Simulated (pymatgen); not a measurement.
# X-ray and neutron powder patterns of Mn₇PbO₁₂

Mn₇PbO₁₂ (space group Im3̄, No. 204), with a = 7.569 Å (computed by DFT). Both patterns were computed from this one structure by kinematic theory, for Cu Kα radiation (1.5418 Å) and neutrons of 1.1545 Å (nuclear scattering alone). The axis d doesn’t depend on the wavelength, so lines of the same planes stand at the same place.

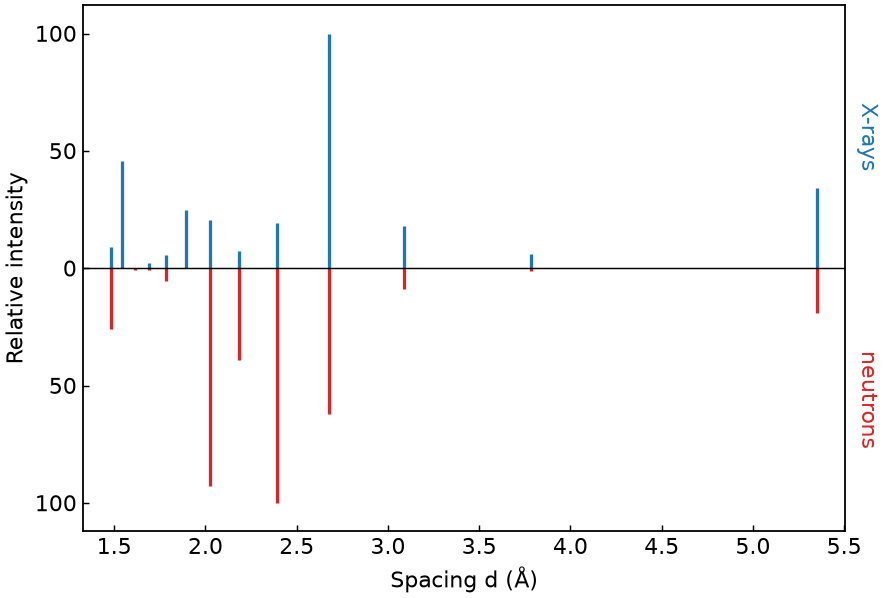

In the range that both cover, (220) (d = 2.676 Å) is the strongest line with X-rays and (310) (d = 2.394 Å) with neutrons. (310) goes from 19 % with X-rays to 100 % with neutrons. (220) goes from 100 % with X-rays to 62 % with neutrons. X-rays scatter from electrons, so Pb with 82 of them outweighs O with 8, and the atoms' scattering falls off towards small d. Neutrons scatter from nuclei, without such a fall-off, and with scattering lengths that have nothing to do with the number of electrons: 9.4 fm for Pb, −3.7 fm for Mn and 5.8 fm for O. The negative sign of Mn means a phase opposite to that of the other nuclei. The X-ray pattern was computed with B factors of 0.2 to 0.4 Å², the neutron pattern with B factors of 0.7 to 1.2 Å². Both patterns are scaled to their strongest line in the range shown; lines under about 2 % are missing. Whether Mn₇PbO₁₂ takes this structure at room conditions isn't tested here.

What the underlying runs cost (pymatgen, Mn7PbO12), all on 1 thread of Arm Neoverse V2, shared host:

| run | wall time |
| --- | --- |
| X-ray powder pattern | 1.1 s |
| neutron powder pattern | 1.1 s |
